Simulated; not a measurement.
**ZrH (quartet): wave-function methods side by side at distance Zr1–H2 = 2.095 Å, def2-TZVP**

Aim: climb from Hartree-Fock through coupled cluster and multireference methods for ZrH (quartet) at one geometry and basis, and see what each rung misses.

Computed with an electronic-structure code, Gaussian basis. Level: def2-TZVP, core rule «outside noble gas», up to 4 orbitals frozen.

Plan: UHF; CCSD(T) on ROHF; CCSD(T) on UHF; CISD as a restricted active space (open shells left free, so some higher excitations enter); CCSDT(Q) on ROHF; CCSDT(Q) on UHF; CASSCF and MRCISD+Q, 5 electrons in 5 orbitals; CASSCF and NEVPT2, 5 electrons in 5 orbitals; CASSCF and MRCISD+Q, 5 electrons in 7 orbitals; CASSCF and NEVPT4(SD), 5 electrons in 7 orbitals; CASSCF and NEVPT2, 5 electrons in 7 orbitals; Full CI.

38 further runs of the same task are left out: 21 for a known fault of the program, 9 that didn't finish, 8 set aside as unsound or not needed. Runs told in other sessions of the task aren't counted.

### Step 1. The system

The geometry derives from a PBE0/def2-TZVP stationary point (not a proven minimum). One bond is set to the value named and the two fragments are kept rigid. No spin-orbit coupling is included. Elements past krypton take def2 core potentials.

2 atoms, charge 0, spin multiplicity 4.

Atoms are counted from 1 here; the program's logs count them from 0.

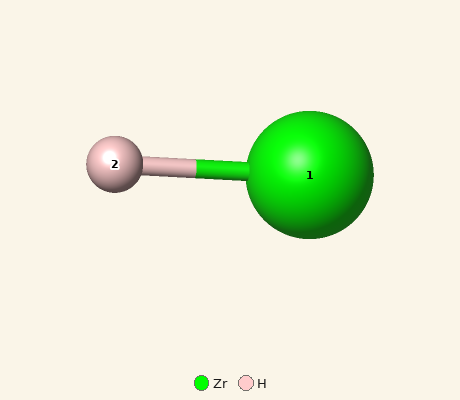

The geometry (zirconium green, hydrogen pink); atoms are numbered from 1 in the order of the file.

As a file:

```tsv
atom	x (Å)	y (Å)	z (Å)
Zr1	0.0000	0.0000	0.0000
H2	0.0000	0.0000	2.0950
```

In the tables R marks a restricted open-shell determinant and U an unrestricted one; 'pair' is the active space of 5 electrons in 5 orbitals; 'valence' is the active space of 5 electrons in 7 orbitals; energies count from the table's Hartree-Fock row.

### Step 2. UHF

The input, in.yaml:

```yaml
crystal:
  periodic: [false, false, false]
  atoms:
    - {symbol: Zr, position_ang: [0.000000, 0.000000, 0.000000]}
    - {symbol: H, position_ang: [0.000000, 0.000000, 2.095000]}
basis:
  gaussian: {orbitals: def2-TZVP}
magnetization: {spin_polarized: true, initial_magnetization: 3}
hamiltonian: {xc: hf}
output: {orbitals: {seedname: orbitals}}
```

The run is started by

```
$ dft run in.yaml --threads 1 --pin off --events-out ev --progress --plain --max-ram 2393MiB
```

Log:

```text
Functional definition: HF
  name "HF"
  cite "Fock, Z. Phys. 61, 126 (1930) doi:10.1007/BF01340294"
  parent pbe
  exchange = exact_x
  correlation = 0
499 factors; their error is unknown
mean field evaluation 1: about -1277.2388 eV, gradient 9.9e0 eV
mean field evaluation 2: about -1278.3468 eV, gradient 4.7e0 eV
mean field evaluation 4: about -1278.7642 eV, gradient 1.1e0 eV
mean field evaluation 8: about -1278.8425 eV, gradient 1.0e-1 eV
mean field evaluation 16: about -1277.3300 eV, gradient 9.9e0 eV
mean field evaluation 32: about -1277.2388 eV, gradient 9.9e0 eV
mean field evaluation 64: about -1279.3156 eV, gradient 2.8e0 eV
mean field evaluation 96: about -1278.1668 eV, gradient 1.0e1 eV
mean field evaluation 128: about -1278.0644 eV, gradient 8.8e-1 eV
mean field evaluation 160: about -1279.2194 eV, gradient 3.0e0 eV
mean field evaluation 192: about -1278.8839 eV, gradient 4.3e-1 eV
mean field evaluation 224: about -1279.0381 eV, gradient 4.8e-1 eV
mean field evaluation 256: about -1279.0181 eV, gradient 2.7e-1 eV
mean field evaluation 288: about -1277.8105 eV, gradient 4.6e-1 eV
mean field evaluation 320: about -1278.8425 eV, gradient 1.0e-1 eV
mean field -1279.46138469 eV, -47.0193386372 hartree, gradient 9.9e-6 eV, S^2 3.757851; 7 other end points of the search recorded, 0 dependent functions left out
reference -1279.46138469 eV, -47.0193386372 hartree; 8, 5 occupied and 38, 41 virtual orbitals, 499 factors
Total energy: -1279.46138469 eV, -47.0193386372 hartree
```

Wall time 1.7 s (1 thread of Arm Neoverse V1, shared host).

From the report: ⟨S²⟩ of the determinant 3.758 (pure quartet: 3.75).

### Step 3. CCSD(T) on ROHF

The input, in.yaml:

```yaml
crystal:
  periodic: [false, false, false]
  atoms:
    - {symbol: Zr, position_ang: [0.000000, 0.000000, 0.000000]}
    - {symbol: H, position_ang: [0.000000, 0.000000, 2.095000]}
basis:
  gaussian: {orbitals: def2-TZVP}
magnetization: {spin_polarized: false, initial_magnetization: 3}
correlation: {method: ccsd_t, electrons: outside_noble_gas}
output: {forces: true}
```

Launched as before.

Log, cut to the lines that bear on the results:

```text
Functional definition: HF
  name "HF"
  cite "Fock, Z. Phys. 61, 126 (1930) doi:10.1007/BF01340294"
  parent pbe
[...]
414 factors; integrals over basis functions are off by at most 1.6e-3 eV
[...]
mean field -1279.35435984 eV, -47.0154055465 hartree, gradient 2.0e-6 eV, S^2 3.750000; 32 other end points of the search recorded, 0 dependent functions left out
[...]
determinant -1279.35435984 eV, -47.0154055465 hartree, with singles and doubles -1280.85175588 eV, -47.0704338362 hartree
determinant -1279.28315713 eV, -47.0127888953 hartree, with singles and doubles -1280.78200455 eV, -47.0678705220 hartree
determinant -1279.19749186 eV, -47.0096407548 hartree, with singles and doubles -1280.76966108 eV, -47.0674169078 hartree
determinant -1278.93281783 eV, -46.9999141633 hartree, with singles and doubles -1280.62673973 eV, -47.0621646452 hartree
[...]
determinant -1276.62614153 eV, -46.9151453731 hartree, with singles and doubles -1278.23569125 eV, -46.9742952340 hartree
[...]
4 core orbitals not correlated: weight in the atoms' cores, before any rotation towards them, 0.999 or more for the frozen orbitals, at most 0.000 for the correlated occupied ones
reference -1279.35435984 eV, -47.0154055465 hartree; 4, 1 occupied and 38, 41 virtual orbitals, 414 factors
second order -1.12205619 eV of doubles, -0.00336237 eV of singles
cycle   1  -1.50181896 eV  change    4.8e-7 eV  update   6.8e-6
[...]
cycle  22  -1.50181270 eV  change   -1.9e-8 eV  update   7.6e-8
perturbative correction -0.03665424 eV, -0.0013470184 hartree
[...]
Total energy: -1280.89282678 eV, -47.0719431636 hartree
Atom 0 at     0.000000     0.000000     0.000000 Å, force     0.000000     0.000000     1.284600 eV/Å
Atom 1 at     0.000000     0.000000     2.095000 Å, force    -0.000000    -0.000000    -1.284600 eV/Å
Dipole moment:     0.000000     0.000000    -0.623872 e Å
```

It took 18 s on 1 thread of Arm Neoverse V1, shared host.

From the report: correlation -1.5385 eV; T1 0.042; largest double amplitude 0.06.

### Step 4. CCSD(T) on UHF

Edit in.yaml of step 3 so:

```diff
@@ -7,3 +7,3 @@
   gaussian: {orbitals: def2-TZVP}
-magnetization: {spin_polarized: false, initial_magnetization: 3}
+magnetization: {spin_polarized: true, initial_magnetization: 3}
 correlation: {method: ccsd_t, electrons: outside_noble_gas}
```

Same command.

Log, cut to the lines that bear on the results:

```text
Functional definition: HF
  name "HF"
  cite "Fock, Z. Phys. 61, 126 (1930) doi:10.1007/BF01340294"
  parent pbe
[...]
414 factors; integrals over basis functions are off by at most 1.6e-3 eV
[...]
mean field -1279.46144912 eV, -47.0193410049 hartree, gradient 4.4e-6 eV, S^2 3.757851; 32 other end points of the search recorded, 0 dependent functions left out
determinant -1279.46144912 eV, -47.0193410049 hartree, with singles and doubles -1280.94510873 eV, -47.0738644899 hartree
determinant -1279.38662486 eV, -47.0165912643 hartree, with singles and doubles -1280.87095039 eV, -47.0711392211 hartree
determinant -1279.30134947 eV, -47.0134574515 hartree, with singles and doubles -1280.85486043 eV, -47.0705479261 hartree
determinant -1279.02595084 eV, -47.0033367386 hartree, with singles and doubles -1280.39816458 eV, -47.0537646633 hartree
[...]
determinant -1278.93042734 eV, -46.9998263145 hartree, with singles and doubles -1280.62224235 eV, -47.0619993696 hartree
4 core orbitals not correlated: weight in the atoms' cores, before any rotation towards them, 0.999 or more for the frozen orbitals, at most 0.000 for the correlated occupied ones
reference -1279.46144912 eV, -47.0193410049 hartree; 4, 1 occupied and 38, 41 virtual orbitals, 414 factors
second order -1.11452509 eV of doubles, -0.00000000 eV of singles
cycle   1  -1.48388672 eV  change    6.0e-8 eV  update   5.8e-6
[...]
cycle  12  -1.48388299 eV  change    2.7e-9 eV  update   7.4e-8
perturbative correction -0.03565406 eV, -0.0013102624 hartree
[...]
Total energy: -1280.98098616 eV, -47.0751829612 hartree
Atom 0 at     0.000000     0.000000     0.000000 Å, force     0.000000     0.000000     1.283184 eV/Å
Atom 1 at     0.000000     0.000000     2.095000 Å, force    -0.000000    -0.000000    -1.283184 eV/Å
Dipole moment:     0.000000     0.000000    -0.635330 e Å
```

Run time: 15 s. Hardware: 1 thread of Arm Neoverse V1, shared host.

From the report: ⟨S²⟩ of the determinant 3.758 (pure quartet: 3.75); correlation -1.5195 eV; T1 0.038; largest double amplitude 0.06.

### Step 5. CISD as a restricted active space (open shells left free, so some higher excitations enter)

The input, in.yaml:

```yaml
crystal:
  periodic: [false, false, false]
  atoms:
    - {symbol: Zr, position_ang: [0.000000, 0.000000, 0.000000]}
    - {symbol: H, position_ang: [0.000000, 0.000000, 2.095000]}
basis:
  gaussian: {orbitals: def2-TZVP}
magnetization: {spin_polarized: false, initial_magnetization: 3}
correlation: {active_space: {ras: {orbitals: [1, 3, 38], electrons: 5, max_holes: 2, max_particles: 2}, fixed_orbitals: true}}
```

Launched as before.

Log, cut to the lines that bear on the results:

```text
Functional definition: HF
  name "HF"
  cite "Fock, Z. Phys. 61, 126 (1930) doi:10.1007/BF01340294"
  parent pbe
[...]
414 factors; integrals over basis functions are off by at most 1.6e-3 eV
[...]
mean field -1279.35435984 eV, -47.0154055465 hartree, gradient 2.0e-6 eV, S^2 3.750000; 25 other end points of the search recorded, 0 dependent functions left out
reference -1279.35435984 eV, -47.0154055465 hartree; 8, 5 occupied and 38, 41 virtual orbitals, 414 factors
state -1280.83122799 eV, -47.0696794500 hartree
Total energy: -1280.83122799 eV, -47.0696794500 hartree
```

Run time: 3.1 s. Hardware: 1 thread of Arm Neoverse V1, shared host.

From the report: 11,881 determinants.

### Step 6. CCSDT(Q) on ROHF

Edit in.yaml of step 5 so:

```diff
@@ -8,2 +8,2 @@
 magnetization: {spin_polarized: false, initial_magnetization: 3}
-correlation: {active_space: {ras: {orbitals: [1, 3, 38], electrons: 5, max_holes: 2, max_particles: 2}, fixed_orbitals: true}}
+correlation: {method: ccsdt_q, electrons: outside_noble_gas}
```

Launched as before.

Log, cut to the lines that bear on the results:

```text
Functional definition: HF
  name "HF"
  cite "Fock, Z. Phys. 61, 126 (1930) doi:10.1007/BF01340294"
  parent pbe
[...]
704 factors; integrals over basis functions are off by at most 2.3e-7 eV
[...]
mean field -1279.35436654 eV, -47.0154057927 hartree, gradient 2.2e-6 eV, S^2 3.750000; 31 other end points of the search recorded, 0 dependent functions left out
[...]
determinant -1279.35436654 eV, -47.0154057927 hartree, with singles and doubles -1280.85109664 eV, -47.0704096096 hartree
determinant -1279.28316367 eV, -47.0127891357 hartree, with singles and doubles -1280.78097115 eV, -47.0678325452 hartree
determinant -1279.19749850 eV, -47.0096409985 hartree, with singles and doubles -1280.76891357 eV, -47.0673894373 hartree
determinant -1278.93282567 eV, -46.9999144516 hartree, with singles and doubles -1280.62524670 eV, -47.0621097771 hartree
[...]
determinant -1277.92439224 eV, -46.9628552064 hartree, with singles and doubles -1279.56701971 eV, -47.0232206528 hartree
determinant -1277.91584367 eV, -46.9625410524 hartree, with singles and doubles -1279.49167585 eV, -47.0204518167 hartree
determinant -1277.83561854 eV, -46.9595928332 hartree, with singles and doubles -1279.40037427 eV, -47.0170965455 hartree
determinant -1276.91903841 eV, -46.9259091346 hartree, with singles and doubles -1278.75569360 eV, -46.9934049681 hartree
4 core orbitals not correlated: weight in the atoms' cores, before any rotation towards them, 0.999 or more for the frozen orbitals, at most 0.000 for the correlated occupied ones
reference -1279.35436654 eV, -47.0154057927 hartree; 4, 1 occupied and 38, 41 virtual orbitals, 704 factors
second order -1.12206179 eV of doubles, -0.00336234 eV of singles
cycle   1  -1.35475527 eV  change   -2.3e-1 eV  update   5.4e-2
[...]
cycle  54  -1.55982865 eV  change   -6.7e-8 eV  update   1.4e-7
perturbative correction -0.00156479 eV, -0.0000575050 hartree
Total energy: -1280.91575997 eV, -47.0727859431 hartree
```

Run time: 35 s. Hardware: 1 thread of Arm Neoverse V1, shared host.

From the report: correlation -1.5614 eV; T1 0.045; largest double amplitude 0.20.

### Step 7. CCSDT(Q) on UHF

Edit in.yaml of step 6 so:

```diff
@@ -7,3 +7,3 @@
   gaussian: {orbitals: def2-TZVP}
-magnetization: {spin_polarized: false, initial_magnetization: 3}
+magnetization: {spin_polarized: true, initial_magnetization: 3}
 correlation: {method: ccsdt_q, electrons: outside_noble_gas}
```

Same command.

Log, cut to the lines that bear on the results:

```text
Functional definition: HF
  name "HF"
  cite "Fock, Z. Phys. 61, 126 (1930) doi:10.1007/BF01340294"
  parent pbe
[...]
704 factors; integrals over basis functions are off by at most 2.3e-7 eV
[...]
mean field -1279.46145579 eV, -47.0193412503 hartree, gradient 4.6e-6 eV, S^2 3.757851; 33 other end points of the search recorded, 0 dependent functions left out
determinant -1279.46145579 eV, -47.0193412503 hartree, with singles and doubles -1280.94511200 eV, -47.0738646101 hartree
determinant -1279.38663141 eV, -47.0165915051 hartree, with singles and doubles -1280.87094709 eV, -47.0711391000 hartree
determinant -1279.30135603 eV, -47.0134576925 hartree, with singles and doubles -1280.85484344 eV, -47.0705473017 hartree
determinant -1279.02595649 eV, -47.0033369460 hartree, with singles and doubles -1280.39816879 eV, -47.0537648180 hartree
[...]
determinant -1279.30135603 eV, -47.0134576925 hartree, with singles and doubles -1280.86648214 eV, -47.0709750160 hartree
determinant -1279.02595649 eV, -47.0033369460 hartree, with singles and doubles -1280.40511424 eV, -47.0540200586 hartree
determinant -1279.02150763 eV, -47.0031734534 hartree, with singles and doubles -1280.73359203 eV, -47.0660913947 hartree
determinant -1278.93043335 eV, -46.9998265355 hartree, with singles and doubles -1280.62224452 eV, -47.0619994490 hartree
4 core orbitals not correlated: weight in the atoms' cores, before any rotation towards them, 0.999 or more for the frozen orbitals, at most 0.000 for the correlated occupied ones
reference -1279.46145579 eV, -47.0193412503 hartree; 4, 1 occupied and 38, 41 virtual orbitals, 704 factors
second order -1.11453060 eV of doubles, -0.00000000 eV of singles
cycle   1  -1.34202937 eV  change   -2.3e-1 eV  update   5.3e-2
[...]
cycle  41  -1.53657749 eV  change    5.6e-8 eV  update   5.9e-7
perturbative correction -0.00090559 eV, -0.0000332798 hartree
Total energy: -1280.99893887 eV, -47.0758427112 hartree
```

Wall time 28 s (1 thread of Arm Neoverse V1, shared host).

From the report: ⟨S²⟩ of the determinant 3.758 (pure quartet: 3.75); correlation -1.5375 eV; T1 0.041; largest double amplitude 0.07.

### Step 8. CASSCF and MRCISD+Q, 5 electrons in 5 orbitals

The input, in.yaml:

```yaml
crystal:
  periodic: [false, false, false]
  atoms:
    - {symbol: Zr, position_ang: [0.000000, 0.000000, 0.000000]}
    - {symbol: H, position_ang: [0.000000, 0.000000, 2.095000]}
basis:
  gaussian: {orbitals: def2-TZVP}
magnetization: {spin_polarized: false, initial_magnetization: 3}
correlation: {method: fic_mrcisd_q, electrons: outside_noble_gas, active_space: {window: {electrons: 5, orbitals: 5}}}
```

Same command.

Log, cut to the lines that bear on the results:

```text
Functional definition: HF
  name "HF"
  cite "Fock, Z. Phys. 61, 126 (1930) doi:10.1007/BF01340294"
  parent pbe
[...]
414 factors; integrals over basis functions are off by at most 1.6e-3 eV
[...]
mean field -1279.35435984 eV, -47.0154055465 hartree, gradient 2.0e-6 eV, S^2 3.750000; 25 other end points of the search recorded, 0 dependent functions left out
reference -1279.28315713 eV, -47.0127888953 hartree; 8, 5 occupied and 38, 41 virtual orbitals, 414 factors
state -1279.79358343 eV, -47.0315467157 hartree
contracted CI cycle   1: correlation 0.00000000 eV, 0.0000000000 hartree, residual 7.17e0 eV
contracted CI cycle   2: correlation -1.00443887 eV, -0.0369124475 hartree, residual 1.37e0 eV
contracted CI cycle   3: correlation -1.05243497 eV, -0.0386762718 hartree, residual 5.31e-1 eV
contracted CI cycle   4: correlation -1.06172860 eV, -0.0390178065 hartree, residual 2.80e-1 eV
[...]
contracted CI cycle  10: correlation -1.06505046 eV, -0.0391398827 hartree, residual 3.58e-2 eV
contracted CI cycle  11: correlation -1.06512832 eV, -0.0391427437 hartree, residual 3.53e-2 eV
contracted CI cycle  12: correlation -1.06518034 eV, -0.0391446556 hartree, residual 2.50e-2 eV
contracted CI cycle  13: correlation -1.06520082 eV, -0.0391454081 hartree, residual 1.48e-2 eV
contracted CI cycle  14: correlation -1.06520681 eV, -0.0391456282 hartree, residual 7.65e-3 eV
contracted CI cycle  15: correlation -1.06520865 eV, -0.0391456960 hartree, residual 4.32e-3 eV
contracted CI cycle  16: correlation -1.06520936 eV, -0.0391457220 hartree, residual 2.74e-3 eV
contracted CI cycle  17: correlation -1.06520963 eV, -0.0391457318 hartree, residual 1.62e-3 eV
contracted CI cycle  18: correlation -1.06520972 eV, -0.0391457351 hartree, residual 9.98e-4 eV
state -1279.79358343 eV, -47.0315467157 hartree; corrected -1280.89982629 eV, -47.0722003912 hartree
Total energy: -1280.89982629 eV, -47.0722003912 hartree
```

Run time: 6.5 s. Hardware: 1 thread of Arm Neoverse V1, shared host.

From the report: 25 determinants; active occupations 1.97, 1.00, 1.00, 1.00, 0.03.

### Step 9. CASSCF and NEVPT2, 5 electrons in 5 orbitals

Edit in.yaml of step 8 so:

```diff
@@ -8,2 +8,2 @@
 magnetization: {spin_polarized: false, initial_magnetization: 3}
-correlation: {method: fic_mrcisd_q, electrons: outside_noble_gas, active_space: {window: {electrons: 5, orbitals: 5}}}
+correlation: {method: sc_nevpt2, electrons: outside_noble_gas, active_space: {window: {electrons: 5, orbitals: 5}}}
```

Launched as before.

Log, cut to the lines that bear on the results:

```text
Functional definition: HF
  name "HF"
  cite "Fock, Z. Phys. 61, 126 (1930) doi:10.1007/BF01340294"
  parent pbe
[...]
414 factors; integrals over basis functions are off by at most 1.6e-3 eV
[...]
mean field -1279.35435984 eV, -47.0154055465 hartree, gradient 2.0e-6 eV, S^2 3.750000; 25 other end points of the search recorded, 0 dependent functions left out
reference -1279.28315713 eV, -47.0127888953 hartree; 8, 5 occupied and 38, 41 virtual orbitals, 414 factors
state -1279.79358343 eV, -47.0315467157 hartree
state -1279.79358343 eV, -47.0315467157 hartree; corrected -1280.48400283 eV, -47.0569191609 hartree
Total energy: -1280.48400283 eV, -47.0569191609 hartree
```

Wall time 6 s (1 thread of Arm Neoverse V1, shared host).

From the report: 25 determinants; active occupations 1.97, 1.00, 1.00, 1.00, 0.03.

### Step 10. CASSCF and MRCISD+Q, 5 electrons in 7 orbitals

The input, in.yaml:

```yaml
crystal:
  periodic: [false, false, false]
  atoms:
    - {symbol: Zr, position_ang: [0.000000, 0.000000, 0.000000]}
    - {symbol: H, position_ang: [0.000000, 0.000000, 2.095000]}
basis:
  gaussian: {orbitals: def2-TZVP}
magnetization: {spin_polarized: false, initial_magnetization: 3}
correlation: {method: fic_mrcisd_q, electrons: outside_noble_gas, active_space: {window: {electrons: 5, orbitals: 7}, shells: [{species: H, l: s, shell: 1}, {species: Zr, l: s, shell: 5}, {species: Zr, l: d, shell: 4}]}}
```

Same command.

Log, cut to the lines that bear on the results:

```text
Functional definition: HF
  name "HF"
  cite "Fock, Z. Phys. 61, 126 (1930) doi:10.1007/BF01340294"
  parent pbe
[...]
704 factors; integrals over basis functions are off by at most 2.3e-7 eV
[...]
mean field -1279.35436654 eV, -47.0154057927 hartree, gradient 2.2e-6 eV, S^2 3.750000; 25 other end points of the search recorded, 0 dependent functions left out
reference -1279.35436654 eV, -47.0154057927 hartree; 8, 5 occupied and 38, 41 virtual orbitals, 704 factors
state -1279.82494143 eV, -47.0326991010 hartree
contracted CI cycle   1: correlation 0.00000000 eV, 0.0000000000 hartree, residual 7.14e0 eV
contracted CI cycle   2: correlation -0.99096467 eV, -0.0364172800 hartree, residual 1.35e0 eV
contracted CI cycle   3: correlation -1.03779221 eV, -0.0381381602 hartree, residual 5.03e-1 eV
contracted CI cycle   4: correlation -1.04615360 eV, -0.0384454355 hartree, residual 2.48e-1 eV
contracted CI cycle   5: correlation -1.04767487 eV, -0.0385013413 hartree, residual 1.03e-1 eV
contracted CI cycle   6: correlation -1.04797226 eV, -0.0385122701 hartree, residual 4.77e-2 eV
contracted CI cycle   7: correlation -1.04803008 eV, -0.0385143952 hartree, residual 1.78e-2 eV
contracted CI cycle   8: correlation -1.04803884 eV, -0.0385147169 hartree, residual 7.31e-3 eV
contracted CI cycle   9: correlation -1.04804030 eV, -0.0385147706 hartree, residual 3.05e-3 eV
contracted CI cycle  10: correlation -1.04804057 eV, -0.0385147806 hartree, residual 1.27e-3 eV
contracted CI cycle  11: correlation -1.04804062 eV, -0.0385147825 hartree, residual 6.94e-4 eV
state -1279.82494143 eV, -47.0326991010 hartree; corrected -1280.91074078 eV, -47.0726014913 hartree
Total energy: -1280.91074078 eV, -47.0726014913 hartree
Checks for a lower state left out: starts, orbital_swaps
```

It took 3.9 s on 1 thread of Arm Neoverse V1, shared host.

From the report: 130 determinants; active occupations 1.97, 1.00, 0.74, 0.74, 0.26, 0.26, 0.03.

[end of part 1 of 2]
